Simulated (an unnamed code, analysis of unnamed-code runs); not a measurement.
# MgO (Fm-3m): V_O (F centre), q = +1, part 2 of 2

Wanted: the geometry of V_O (F centre) at charge +1 in MgO (Fm-3m), and the states that it brings. We take a cell of 64 host atoms with 1 O taken out.

unnamed code; plane-wave PAW DFT, PBEsol; relaxation and single points of a defect supercell at fixed charge in a uniform background.

So far: The structure; Geometry, PBEsol.

## (3) Single point on the relaxed structure

Level of this step: plane-wave PAW DFT, PBEsol; single point of a charged defect supercell on the structure relaxed with PBEsol (unnamed code).

This run also reports how far each state near the gap is spread, and the spin density at the nuclei.

File qp1_M1.point/input.yaml:

```yaml
crystal:
  checkpoint: "../qp1_M1.relax_smeared.run"
  host: checkpoint
total_charge: 1
basis:
  ecutwfc: 420
  xc_grid: 2
hamiltonian:
  xc: pbesol
kpoints:
  mp_grid: { grid: [1, 1, 1] }
magnetization:
  spin_polarized: true
  initial_magnetization: 1
  spin_locking: { lock_magnetization: hard }
scf:
  occupations: { method: fermi_dirac, width: 0.01 }
  max_iter: 100
output:
  forces: true
  eigenvalues: true
  charged_corrections:
    epsilon: 3.25
    static_epsilon: 10.37
    defect_position: [0.25, 0.5, 0.5]
  eigenstates: { localisation: true }
  populations: true
  efg: {}
  band_densities: [{ bands: [v1, v1] }, { bands: [c1, c1] }]
  write_density: true
  write_potential: true
  volumetric_format: npy
  elf: true
checkpoint:
  read: "../qp1_M1.relax_smeared.run"
  write: "../qp1_M1.point.run"
  compress: false
  write_wavefunctions: false
  write_every: 100000
```

Command:

```console
$ dft run input.yaml --threads 4 --pin off --max-ram 7536MiB --backend cpu --events-out ev --progress --plain --runs-dir out
```

Numbers of over 12 decimals in the logs are rounded to 6 here.

Log:

```text
[...]
Warning: the atoms were moved onto the symmetric positions of the space group found under crystal.symmetry.tolerance 1.0e-5 (fractional; [...]
Warning: checkpoint.read: the run can stay near the saved state's solution: 44 site(s) moved relative to the saved geometry (max |Δs| = 2.516e-6 fractional); [...]
crystal.checkpoint: the structure is that of <dir>, a `relax` run, at its step 5: its result, under pbesol at a charge of 1 e; 63 atoms read, 0 with a starting moment; crystal.structure_sha256 for this input is
[...]
Crystal: 63 atoms, lattice volume = 598.823 Å³
Basis set: ecut = 420 eV, 11753 PW (Γ), exchange–correlation on 120×120×120 points (8 copies of the dense FFT grid, shifted against one another)
Bands: 316, of which v1, the nominal top of the filled ones, is band 253 counted from 1 (252 counted from 0)
Symmetry: 48 space group operations
[...]
k-points: 1
[...]
Starting moments: Σ|m| = 1 μB on 63 of 63 sites; this step starts from the density that it was given
[...]
iter 1 solved again at ethr=1.69e-8 eV; its pass at ethr=3.10e-3 eV (dr2=8.52e-5 eV) is discarded
[...]
SCF iter   2: F=-78673.040683 eV  HF=-78673.040683 eV  |F-HF|=1.43e-9  |Δ(HF+E_count)|=   1.19e-5  Δρ=4.28e-7 (↑3.57e-7 ↓4.28e-7)  dr2=2.76e-9  dr2_m=4.76e-11  M=1.000 μB ∫|m|=1.041 μB  ethr=2.10e-12  ⟨swp⟩=12.0  Hψ=4093  notcnv=0
SCF 1 converged in 2 iterations: F = -78673.040683 eV  dr2 = 2.76e-9
[...]
SCF converged after 2 iterations
Magnetization: 1.0000 μB (253.0000 up, 252.0000 down)
Absolute magnetization: 1.0408 μB (∫|ρ↑−ρ↓|, with the PAW one-centre terms)
[...]
Per-site moments (μB) at R_I (Å): [(0.000296862, 0.866918), (6.681836823831985e-5, 0.868994), (0.00119612, 0.863688), [... 60 left out ...]
Free energy (F): -78673.040683 eV
[...]
Internal energy: -78673.040683 eV  (E = F + TS)
E sigma→0 (E₀):  -78673.040683 eV
Fermi energy:    10.265734 (↑ 11.300629, ↓ 9.376611) eV
[...]
--- Forces (eV/Å), atoms counted from 1 ---
  atom   1  Mg    -0.00001824     0.00000000    -0.00000000
  atom   2  Mg    -0.00011536    -0.00011536    -0.00011536
  [... 9 atoms left out ...]
  atom  12  Mg     0.00000000     0.00070460     0.00000000
  [... 6 atoms left out ...]
  atom  19  Mg     0.00000000     0.00000000     0.00070460
  [... 4 atoms left out ...]
  atom  24  O      0.00000000    -0.00031907     0.00031907
  atom  25  Mg     0.00070460     0.00000000     0.00000000
  [... 1 atom left out ...]
  atom  27  Mg     0.00000000     0.00000000    -0.00070460
  atom  28  Mg     0.00000000    -0.00070460    -0.00000000
  atom  29  O      0.00031907     0.00000000    -0.00031907
  atom  30  O      0.00031907    -0.00031907     0.00000000
  atom  31  O      0.00000000    -0.00031907    -0.00031907
  [... 24 atoms left out ...]
  atom  56  Mg    -0.00070460    -0.00000000    -0.00000000
  [... 7 atoms left out ...]
  max |Σ_I F_I| component: 4.34e-19 eV/Å
--- PAW observables at the nuclei: V_zz in 10²¹ V/m², potentials from the cell's mean, atoms counted from 1 ---
  [... 22 lines on atoms farther from the defect left out ...]
  atom  12  Mg V_zz =    +1.178990   η = 0.0000   by run symmetry: allowed
            electrostatic potential = -1104.194984 V   contact ρ = 7762.457197 e/Å³   contact ρ_s (e/Å³): all electrons +0.342463, valence +0.338315
  [... 12 lines on atoms farther from the defect left out ...]
  atom  19  Mg V_zz =    +1.178990   η = 0.0000   by run symmetry: allowed
[...]
atom  24  O  V_zz =    +1.139801   η = 0.4935   by run symmetry: allowed
[...]
atom  25  Mg V_zz =    +1.178990   η = 0.0000   by run symmetry: allowed
[...]
atom  27  Mg V_zz =    +1.178990   η = 0.0000   by run symmetry: allowed
[...]
atom  28  Mg V_zz =    +1.178990   η = 0.0000   by run symmetry: allowed
[...]
atom  29  O  V_zz =    +1.139801   η = 0.4935   by run symmetry: allowed
[...]
atom  30  O  V_zz =    +1.139801   η = 0.4935   by run symmetry: allowed
[...]
atom  31  O  V_zz =    +1.139801   η = 0.4935   by run symmetry: allowed
[...]
atom  56  Mg V_zz =    +1.178990   η = 0.0000   by run symmetry: allowed
[...]
--- Charged-cell corrections in eV (Makov–Payne, q = +1.000 e, ε = 3.250 of the electrons, 10.370 with the ions) ---
[...]
E_corr1          = +0.745722  (monopole, q²α_M/2εL)
  F Makov-Payne    = n/a  (the rows are of the electrons' constant alone; dft place-levels tells what screens the charge)
[...]
--- Band table (eV) ---
[...]
--- Löwdin populations: 63 sites ---
  site symbol       q [e]    m [muB]
     0     Mg      8.4722     0.0028
     1     Mg      8.4704     0.0002
  [... 9 atoms left out ...]
    11     Mg      8.5370     0.0722
  [... 6 atoms left out ...]
    18     Mg      8.5370     0.0722
  [... 4 atoms left out ...]
    23      O      7.3696     0.0166
    24     Mg      8.5370     0.0722
  [... 1 atom left out ...]
    26     Mg      8.5370     0.0722
    27     Mg      8.5370     0.0722
    28      O      7.3696     0.0166
    29      O      7.3696     0.0166
    30      O      7.3696     0.0166
  [... 24 atoms left out ...]
    55     Mg      8.5370     0.0722
  [... 7 atoms left out ...]
  spilling = 0.009883 (of n_electrons = 505.000000)
--- Band densities, each state counted as filled ---
  window                                       electrons  max residual (eV)  cut levels
  bands: [v1, v1]                    1.000000 + 1.000000             2.6e-5           0
  bands: [c1, c1]                    1.000000 + 1.000000             6.4e-5           0
```

Elapsed: 8.2 s, on 4 threads of Intel Xeon at 2.60GHz (Ice Lake), shared host; peak memory 1.3 GiB; 28 s of CPU time.

From eigenstates.tsv, first k-point; energies on the run's zero. The participation number counts the atoms that a state is spread over, of 63; bands count from 0.

```tsv
spin	band	energy (eV)	occupation	participation	largest share on	share
down	246	7.287	1.00	18.6	O5	0.09
down	247	7.287	1.00	19.5	O6	0.09
down	248	7.287	1.00	22.1	O22	0.07
down	249	7.847	1.00	33.0	O38	0.04
down	250	7.847	1.00	32.4	O46	0.05
down	251	7.847	1.00	33.0	O38	0.04
down	252	10.895	0.00	17.0	Mg12	0.09
down	253	13.172	0.00	58.0	Mg12	0.03
down	254	14.973	0.00	17.4	Mg25	0.14
down	255	14.973	0.00	20.7	Mg12	0.09
down	256	14.973	0.00	20.3	Mg19	0.10
up	247	7.283	1.00	19.5	O6	0.09
up	248	7.283	1.00	15.8	O39	0.09
up	249	7.840	1.00	32.9	O38	0.04
up	250	7.840	1.00	32.8	O38	0.04
up	251	7.840	1.00	32.2	O7	0.05
up	252	9.636	1.00	14.4	Mg12	0.10
up	253	12.965	0.00	62.2	O38	0.02
up	254	14.418	0.00	13.3	Mg25	0.16
up	255	14.418	0.00	11.9	Mg12	0.18
up	256	14.418	0.00	13.3	Mg19	0.16
up	257	15.649	0.00	58.0	O13	0.02
```

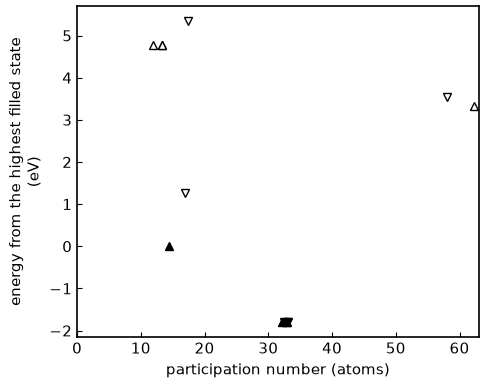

States next to the filling edge at the first k-point: energy against spread. Filled marks are occupied, open marks empty; triangles up and down are the spins.

Under PBEsol at the zone centre alone, the highest filled state is spin up, spread over 14 of 63 atoms, and the lowest empty one, 1.26 eV above it, is spin down, spread over 17 of 63 atoms.

Löwdin populations of the atoms near the centre, and their excess over far atoms of the same element, which can also hold differences between inequivalent host sites (the log counts sites from 0):

```tsv
atom	distance from the centre (Å)	electrons	excess
Mg28	2.20	8.537	0.066
Mg25	2.20	8.537	0.066
Mg27	2.20	8.537	0.066
Mg19	2.21	8.537	0.066
Mg56	2.21	8.537	0.066
Mg12	2.21	8.537	0.066
O30	2.94	7.370	-0.002
O31	2.94	7.370	-0.002
```

The atoms' spheres hold 0.23 of the 1 μB, none over 0.02 μB.

Contact couplings A = (2/3) μ0 ge μB gN μN ρs / (2S h), for each element's most abundant magnetic isotope:

```tsv
atom	isotope	distance from the centre (Å)	contact spin density (e/Å³)	A (MHz)
O8	17O	2.95	0.223	-20.0
O14	17O	2.95	0.223	-20.0
O16	17O	2.95	0.223	-20.0
O21	17O	2.95	0.223	-20.0
O24	17O	2.95	0.223	-20.0
O29	17O	2.94	0.223	-20.0
O30	17O	2.94	0.223	-20.0
O31	17O	2.94	0.223	-20.0
O45	17O	2.96	0.223	-20.0
O52	17O	2.95	0.223	-20.0
```

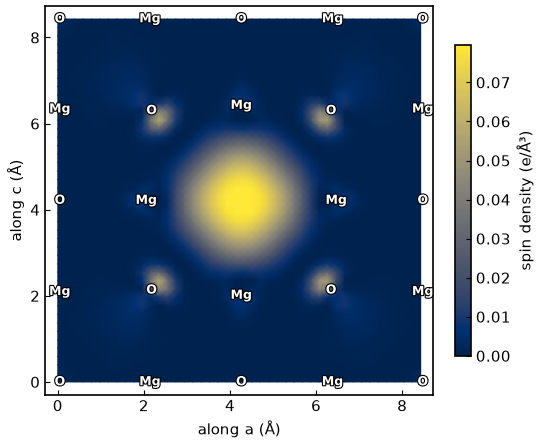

Spin density in the ac plane at fractional y = 0.500, through the centre, with atoms of Mg and O within 0.45 Å of it.

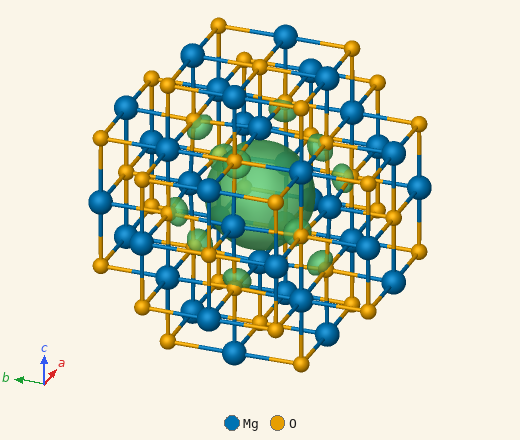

Surface of spin density = 0.013 e/Å³, which holds about 70 % of the integral of its size. Atoms within 5.5 Å of the centre are drawn.

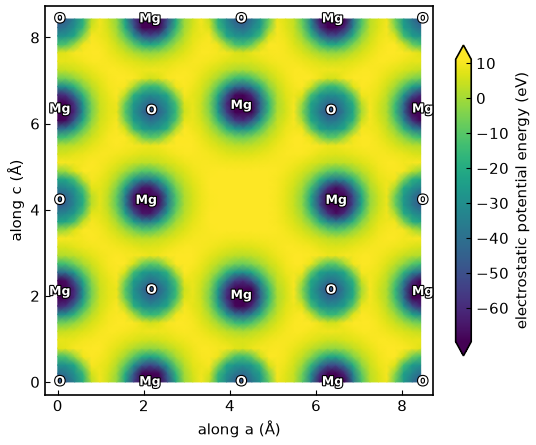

Electrostatic potential energy in the ac plane at fractional y = 0.500, through the centre, with atoms of Mg and O within 0.45 Å of it. With pseudopotentials it is smooth inside the atoms' cores, unlike the true potential.

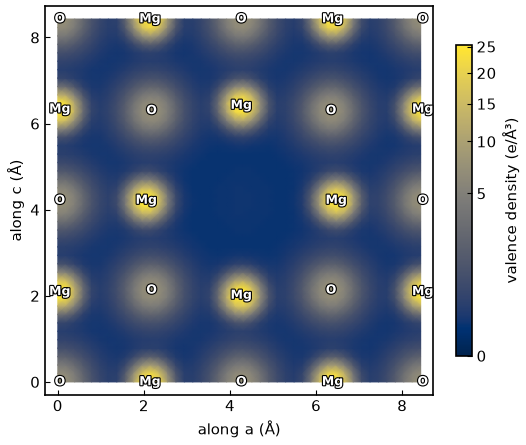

Valence density in the ac plane at fractional y = 0.500, through the centre, with atoms of Mg and O within 0.45 Å of it. It is the smooth field of the valence electrons, not physical close to the nuclei. The colour scale is stretched toward low values.

From the caveats of place-levels on the PBEsol run of this state at the zone centre alone, each cut to its opening words:

- charge +1 (1 μB): its only k-point is the zone centre, where a defect's energies can be off by tenths of an eV or more
- charge +1 (1 μB): flagged: stability check not made

## (4) Summary of results

```yaml
charge: +1
total_moment: 1.00 μB, locked in the input
energy_gained_in_the_first_finished_relaxation_of_this_state_as_set_up: 1.47 eV, from the randomly displaced start
largest_displacement_from_the_ideal_sites: 0.10 Å
atoms_nearest_to_the_centre: Mg 2.20, Mg 2.20, Mg 2.20, Mg 2.21, Mg 2.21, Mg 2.21 Å
highest_filled_state_at_the_first_k_point: spin up, spread over 14 of 63 atoms
lowest_empty_state_at_the_first_k_point: 1.26 eV above it, spin down, spread over 17 of 63 atoms
largest_contact_hyperfine_coupling: -20 MHz (17O, O8)
```

What this shows: At charge +1 the cell relaxes by 1.47 eV from its start (a figure that depends in part on that start) in its first finished relaxation; after the last one (PBEsol) atoms stand up to 0.10 Å from the ideal sites; at the first k-point the highest filled state is spread over 14 of 63 atoms and the lowest empty one lies 1.26 eV above it. place-levels (PBEsol) holds charge +1 at 1 μB. The energy fell by 1.472 eV from the randomly displaced start; against the sites as typed, Mg12 ends farthest off, by 0.10 Å, once the mean shift is taken out. Against a neutral run at the same places, place-levels reads the difference in charge as narrow (1.43 Å where it is widest against the cell, wide from 1.46 Å); the carrier so read can be that of either run. Keep in mind: sampling at the zone centre alone can move energies of charged and open-shell states by tenths of an eV or more in cells of this size; the images are only 8.4 Å apart; PBEsol makes the gap too small and tends to spread out bound carriers.

[Logs are printed without paths, hosts, clocks, repeated set-up lines and the standing remarks that a program may print on its own settings, such as how far it seeks lower states.]

[Hosts, paths, dates, database ids (printed as entryN), source tags and the programs' standing remarks are cut or masked in the printed files.]

[A defect's name tells the site on which it was built; relaxed atoms can leave that site.]

[For some hosts the program warned that the k-mesh of the response run may be too coarse for force constants and the static dielectric constant; such warnings are not shown here.]
